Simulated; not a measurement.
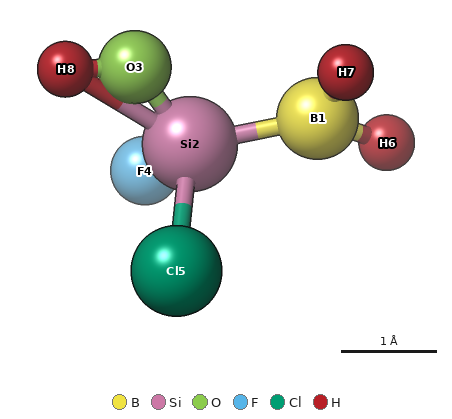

Figure 1. The structure (ball-and-stick view, seen on its broad side; atoms are numbered from 1 in the order of the input).

**Run report: BSiH₃ClOF (charge +1), single-point calculation**

The run: single-point calculation of BSiH₃ClOF, charge +1, multiplicity 2. Method and program: UKS PBEsol/def2-SVPD.

Some settings of this run were made unusual or wrong on purpose. The geometry comes from this level: PBE0-D4/def2-TZVP. Figures and captions count atoms from 1; the log counts them from 0 in places.

**Input**
```yaml
crystal:
  periodic: [false, false, false]
  atoms:
    - {symbol: B, position_ang: [-0.695297, 0.733201, -0.124127]}
    - {symbol: Si, position_ang: [0.215681, -0.290335, -0.123672]}
    - {symbol: O, position_ang: [0.270567, -0.780085, 0.827951]}
    - {symbol: F, position_ang: [0.086162, -1.125889, -0.909678]}
    - {symbol: Cl, position_ang: [1.640393, 0.462581, -0.476139]}
    - {symbol: H, position_ang: [-1.251338, 1.112474, -0.778449]}
    - {symbol: H, position_ang: [-0.829396, 1.145612, 0.567595]}
    - {symbol: H, position_ang: [0.794227, -1.273238, 1.042147]}
basis:
  gaussian: {orbitals: def2-SVPD}
total_charge: 1
magnetization: {spin_polarized: true, initial_magnetization: 1}
hamiltonian: {xc: {name: PBEsol}}
output: {forces: true}
```

Run on 2 threads of Arm Neoverse V2, 23 GiB of memory available, shared host.

Run as:
```bash
dft run in.yaml --threads 2 --pin off --events-out ev --progress --plain --max-ram 4352MiB
```

**The program's output**
```
Functional definition: PBEsol
  name "PBEsol"
  cite "Perdew et al., Phys. Rev. Lett. 100, 136406 (2008) doi:10.1103/PhysRevLett.100.136406"
  cite "Perdew, Burke & Ernzerhof, Phys. Rev. Lett. 77, 3865 (1996) doi:10.1103/PhysRevLett.77.3865"
  parent pbesol
  exchange = pbesol_x
  correlation = pbesol_c
1225 factors; their error is unknown
mean field evaluation 1: about -25707.6088 eV, gradient 1.1e2 eV
mean field evaluation 2: about -25142.5191 eV, gradient 3.5e2 eV
mean field evaluation 4: about -25756.4300 eV, gradient 1.8e1 eV
mean field evaluation 8: about -25757.8038 eV, gradient 2.6e-1 eV
mean field evaluation 16: about -25757.7569 eV, gradient 1.1e-3 eV
mean field -25757.75688197 eV, -946.5801061778 hartree, gradient 5.1e-5 eV, S^2 0.752316; 1 other end points of the search recorded, 0 dependent functions left out
the calculation of the forces begins
reference -25757.75695871 eV, -946.5801089977 hartree; 28, 27 occupied and 113, 114 virtual orbitals, 1225 factors
Total energy: -25757.75695871 eV, -946.5801089977 hartree
Atom 0 at    -0.695297     0.733201    -0.124127 Å, force   -11.703482    11.049628   -14.395811 eV/Å
Atom 1 at     0.215681    -0.290335    -0.123672 Å, force     7.219925    57.664395   -47.531707 eV/Å
Atom 2 at     0.270567    -0.780085     0.827951 Å, force    -9.832195   -33.232801    92.733698 eV/Å
Atom 3 at     0.086162    -1.125889    -0.909678 Å, force    -9.456209   -47.004486   -49.199430 eV/Å
Atom 4 at     1.640393     0.462581    -0.476139 Å, force    17.575646    12.758937    -5.234177 eV/Å
Atom 5 at    -1.251338     1.112474    -0.778449 Å, force    -6.769836     3.763026    -9.559261 eV/Å
Atom 6 at    -0.829396     1.145612     0.567595 Å, force    -3.215525    12.325509    23.023400 eV/Å
Atom 7 at     0.794227    -1.273238     1.042147 Å, force    16.181677   -17.324207    10.163289 eV/Å
Dipole moment:    -0.089721     0.099517     0.208716 e Å
```

**Outcome**

```tsv
quantity	value
outcome	converged
total energy	−25757.7570 eV
⟨S²⟩	0.752
SCF solution under orbital rotations	stable
largest force (length of the vector)	98.998 eV/Å
wall time	4.5 s (CPU time 8.6 s)
peak memory	0.44 GiB
```

**Diagnosis**

This input holds a deliberate fault: squeeze. The run converged all the same; its numbers are those of the faulty input and shouldn't be used.
